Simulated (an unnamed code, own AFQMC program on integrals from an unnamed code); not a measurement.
# C₂H₃ (doublet): quantum Monte Carlo beside coupled cluster as a free ligand, def2-TZVP, part 2 of 2

unnamed code, Gaussian basis, and an in-house AFQMC program on its integrals; all values are calculated; def2-TZVP, frozen cores.

## (9) CCSDT(Q) on UHF

in.yaml reads:

```yaml
crystal:
  periodic: [false, false, false]
  atoms:
    - {symbol: C, position_ang: [0.424804, 1.162288, -1.075362]}
    - {symbol: C, position_ang: [0.634362, 0.468258, 0.016980]}
    - {symbol: H, position_ang: [-0.473815, 1.024322, -1.690092]}
    - {symbol: H, position_ang: [1.143166, 1.919407, -1.429080]}
    - {symbol: H, position_ang: [1.395583, 0.388224, 0.793654]}
basis:
  gaussian: {orbitals: def2-TZVP}
magnetization: {spin_polarized: true, initial_magnetization: 1}
correlation: {method: ccsdt_q, electrons: outside_noble_gas}
```

Started as:

```bash
dft run in.yaml --threads 1 --pin off --events-out ev --progress --plain --max-ram 24576MiB --backend cuda --devices 0, --max-vram 18GiB
```

The program printed (excerpt; [...] marks lines left out):

```text
Functional definition: HF
  name "HF"
  cite "Fock, Z. Phys. 61, 126 (1930) doi:10.1007/BF01340294"
  parent pbe
[...]
1089 factors; integrals over basis functions are off by at most 1.7e-7 eV
[...]
mean field -2106.72511136 eV, -77.4207198529 hartree, gradient 2.8e-6 eV, S^2 0.952871; 1 other end points of the search recorded, 0 dependent functions left out
determinant -2106.72511136 eV, -77.4207198529 hartree, with singles and doubles -2115.25233345 eV, -77.7340894849 hartree
determinant -2103.73763499 eV, -77.3109321212 hartree, with singles and doubles -2112.02338522 eV, -77.6154278260 hartree
2 core orbitals not correlated: weight in the atoms' cores, before any rotation towards them, 1.000 or more for the frozen orbitals, at most 0.000 for the correlated occupied ones
reference -2106.72511136 eV, -77.4207198529 hartree; 6, 5 occupied and 72, 73 virtual orbitals, 1089 factors
second order -7.51435008 eV of doubles, -0.00000000 eV of singles
cycle   1  -8.00275283 eV  change   -4.9e-1 eV  update   9.0e-2
[...]
cycle  19  -8.87603872 eV  change    7.6e-8 eV  update   2.1e-7
perturbative correction -0.01945522 eV, -0.0007149661 hartree
Total energy: -2115.62060530 eV, -77.7476232256 hartree
```

Wall time 13 s (1 × NVIDIA H100 80GB HBM3 with 1 thread of AMD EPYC 7R13 (Zen 3), shared host); peak host memory 1.6 GiB.

From the report: ⟨S²⟩ of the determinant 0.953 (pure doublet: 0.75); correlation -8.8955 eV; T1 0.048; largest double amplitude 0.12.

## (10) Phaseless AFQMC, CISD trial on UHF

It reads the integrals that the CCSD(T) run on this determinant wrote.

Started as:

```bash
afqmc ham --method phaseless --trial cisd --walkers 2200 --populations 20 --least-time 60 --time-step 0.005 --steps-per-block 50 --equilibration-blocks 28 --max-blocks 4000 --target-error 0.00012 --factor-cut 1e-05 --start spin_pure --seed 6419 --release-times 0.24,0.5,1,1.5 --release-step 0.02 --release-every 3 --taylor-order 6
```

The program printed:

```text
orbitals 78  electrons 6 5  factors 541 of 541
reference energy -77.42071978 Eh
CCSD correlation -0.31165807 Eh in 12 cycles, weight of the determinant in the CISD state 0.8447
energy of the start -77.717351 Eh
 block  time / (1/Eh)  mean weight  energy / Eh
     1     0.250  0.9999  -77.724646
     2     0.500  0.9997  -77.732416
     3     0.750  1.0000  -77.737778
     4     1.000  0.9999  -77.741697
     5     1.250  0.9997  -77.743899
     6     1.500  1.0000  -77.744617
     7     1.750  0.9993  -77.745111
     8     2.000  1.0000  -77.746322
     9     2.250  0.9994  -77.746563
    10     2.500  0.9999  -77.744949
    13     3.250  0.9996  -77.747907
    19     4.750  0.9996  -77.745357
    25     6.250  1.0004  -77.745933
    31     7.750  1.0003  -77.746451
    37     9.250  1.0004  -77.746042
    43    10.750  0.9997  -77.745900
    49    12.250  0.9993  -77.745057
    55    13.750  1.0000  -77.748618
    61    15.250  1.0001  -77.747560
    67    16.750  1.0000  -77.746838
    73    18.250  1.0001  -77.747087
    79    19.750  1.0000  -77.748658
    85    21.250  1.0004  -77.747577
    91    22.750  1.0000  -77.746962
    97    24.250  1.0001  -77.745958
   103    25.750  0.9995  -77.748254
   109    27.250  1.0003  -77.748268
   115    28.750  1.0001  -77.746089
   121    30.250  1.0011  -77.749206
   127    31.750  1.0000  -77.747779
   133    33.250  0.9995  -77.745813
   139    34.750  0.9998  -77.746844
   145    36.250  0.9997  -77.745282
   151    37.750  1.0003  -77.748790
   157    39.250  1.0003  -77.746958
   163    40.750  1.0002  -77.746944
   169    42.250  1.0001  -77.748939
   175    43.750  1.0004  -77.746844
   181    45.250  0.9997  -77.747706
   187    46.750  0.9999  -77.748957
   193    48.250  0.9999  -77.748616
   199    49.750  0.9992  -77.747808
   205    51.250  1.0003  -77.746628
   211    52.750  1.0004  -77.748019
   217    54.250  0.9996  -77.749036
   223    55.750  0.9997  -77.748394
   229    57.250  1.0001  -77.749213
   235    58.750  0.9999  -77.748137
   241    60.250  1.0001  -77.744931
error from the spread of 20 populations
released: time / (1/Eh)  energy / Eh  error  mean overlap
  0.24  -77.747425  0.000121  0.9990
  0.50  -77.747493  0.000129  0.9973
  1.00  -77.747680  0.000124  0.9926
  1.50  -77.747497  0.000150  0.9917
energy -77.747365 +/- 0.000159 Eh
```

Energy -2115.6136 ± 0.0043 eV. Caveats: constraint bias not in the error.

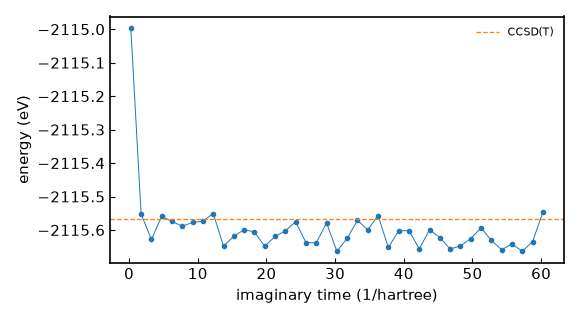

Block energies along the walk.

## (11) Phaseless AFQMC, single-determinant trial on UHF

It reads the integrals that the CCSD(T) run on this determinant wrote.

Started as:

```bash
afqmc ham --method phaseless --trial hf --walkers 2200 --populations 20 --least-time 40 --time-step 0.005 --steps-per-block 20 --equilibration-blocks 112 --max-blocks 4000 --target-error 0.0006 --factor-cut 1e-05 --start spin_pure --seed 5954 --taylor-order 6
```

The program printed:

```text
orbitals 78  electrons 6 5  factors 541 of 541
reference energy -77.42071978 Eh
CCSD correlation -0.31165807 Eh in 12 cycles, weight of the determinant in the CISD state 0.8447
energy of the start -77.427208 Eh
 block  time / (1/Eh)  mean weight  energy / Eh
     1     0.100  1.0010  -77.512951
     2     0.200  1.0025  -77.570420
     3     0.300  1.0018  -77.610065
     4     0.400  1.0021  -77.639901
     5     0.500  1.0015  -77.660173
     6     0.600  1.0011  -77.674337
     7     0.700  1.0016  -77.690732
     8     0.800  1.0009  -77.696468
     9     0.900  1.0002  -77.705669
    10     1.000  1.0003  -77.710861
    13     1.300  1.0004  -77.724643
    25     2.500  1.0001  -77.742932
    37     3.700  1.0003  -77.746078
    49     4.900  0.9998  -77.746123
    61     6.100  0.9998  -77.743913
    73     7.300  1.0003  -77.741333
    85     8.500  1.0002  -77.745116
    97     9.700  1.0000  -77.747474
   109    10.900  0.9994  -77.748559
   121    12.100  1.0001  -77.752008
   133    13.300  1.0007  -77.753360
   145    14.500  0.9996  -77.750112
   157    15.700  0.9996  -77.752929
   169    16.900  1.0004  -77.758527
   181    18.100  0.9997  -77.746659
   193    19.300  0.9993  -77.759216
   205    20.500  1.0003  -77.747720
   217    21.700  1.0000  -77.751434
   229    22.900  1.0006  -77.744932
   241    24.100  0.9999  -77.745400
   253    25.300  1.0003  -77.755213
   265    26.500  1.0005  -77.752641
   277    27.700  0.9997  -77.744057
   289    28.900  0.9996  -77.746946
   301    30.100  0.9997  -77.746539
   313    31.300  1.0005  -77.749675
   325    32.500  1.0001  -77.739441
   337    33.700  1.0000  -77.750990
   349    34.900  1.0004  -77.749779
   361    36.100  1.0001  -77.750765
   373    37.300  1.0003  -77.749648
   385    38.500  1.0002  -77.756122
   397    39.700  1.0007  -77.744141
   409    40.900  1.0004  -77.743194
   421    42.100  0.9996  -77.748719
   433    43.300  0.9997  -77.735217
   445    44.500  1.0003  -77.752423
   457    45.700  0.9990  -77.742453
   469    46.900  0.9993  -77.745423
   481    48.100  0.9996  -77.740330
   493    49.300  0.9991  -77.746964
   505    50.500  1.0005  -77.753703
error from the spread of 20 populations
energy -77.748357 +/- 0.000717 Eh
```

Energy -2115.6406 ± 0.0195 eV. Caveats: constraint bias not in the error.

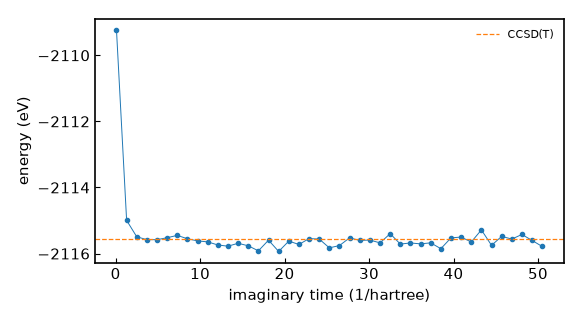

Block energies along the walk.

## (12) Free-projection AFQMC, CISD trial on UHF

It reads the integrals that the CCSD(T) run on this determinant wrote.

Started as:

```bash
afqmc ham --method free --trial cisd --walkers 2200 --time-step 0.03 --max-blocks 4000 --target-error 0.00024 --factor-cut 1e-05 --seed 3595 --times 0,0.21,0.42,0.81,1.2,1.8,2.4,3 --taylor-order 8
```

The program printed:

```text
orbitals 78  electrons 6 5  factors 541 of 541
reference energy -77.42071978 Eh
CCSD correlation -0.31165807 Eh in 12 cycles, weight of the determinant in the CISD state 0.8447
repeat  energy at the last time / Eh  error
    10  -77.747856  0.000408
    20  -77.747802  0.000319
    30  -77.747882  0.000289
time / (1/Eh)  energy / Eh  error  mean overlap
  0.00  -77.732364  0.000070  1.1839
  0.21  -77.740482  0.000090  1.1838
  0.42  -77.743592  0.000097  1.1830
  0.81  -77.745767  0.000139  1.1833
  1.20  -77.746544  0.000159  1.1878
  1.80  -77.747063  0.000175  1.1961
  2.40  -77.747497  0.000192  1.1966
  3.00  -77.747666  0.000244  1.1885
energy -77.747666 +/- 0.000244 Eh
```

Energy -2115.6218 ± 0.0066 eV. Caveats: remainder of the start not in the error; start is not spin pure.

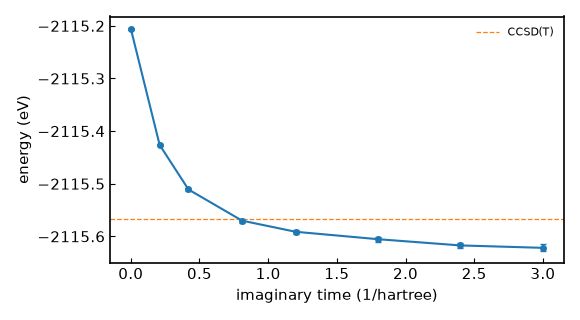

Energy against projection time, with error bars.

## (13) All levels side by side

On the UHF determinant, counted from CCSDT(Q) (a yardstick, not exact):

```csv
level,energy (eV),from CCSDT(Q) (kJ/mol),statistical error (kJ/mol)
HF,-2106.7251,+858.3,
MP2,-2114.2394,+133.3,
CCSD,-2115.2058,+40.0,
CCSD(T),-2115.5664,+5.2,
CCSDT(Q),-2115.6206,0.0,
"Phaseless AFQMC, CISD trial, step 0.005, 2200 walkers",-2115.6136,+0.7,0.4
"Phaseless AFQMC, single-determinant trial, step 0.005, 2200 walkers",-2115.6406,-1.9,1.9
"Free-projection AFQMC, CISD trial, step 0.03, 2200 walkers",-2115.6218,-0.1,0.6
```

The functionals' totals stand on their own zeros and serve differences with other points: PBE -2117.584 eV; r2SCAN -2119.275 eV; PBE0 -2117.845 eV; B3LYP -2120.769 eV; wB97M-V -2119.330 eV; B2PLYP -2118.481 eV.

## (14) Outcome

What follows sums up all 2 parts.

| quantity | value |
| --- | --- |
| CCSD(T) on UHF from CCSDT(Q) | +5.2 kJ/mol |
| Phaseless AFQMC, CISD trial on UHF from CCSDT(Q) | +0.7 ± 0.4 kJ/mol |
| Phaseless AFQMC, single-determinant trial on UHF from CCSDT(Q) | -1.9 ± 1.9 kJ/mol |
| Free-projection AFQMC, CISD trial on UHF from CCSDT(Q) | -0.1 ± 0.6 kJ/mol |

In words: On UHF the phaseless walk with the CISD trial lies +0.7 kJ/mol from CCSDT(Q), within three error bars. Free projection has no constraint; at the last time it gives -0.1 ± 0.6 kJ/mol, and from a start that isn't spin pure other spins can mix in. Error bars are statistical and leave out the constraint, the time step and what remains of the start.
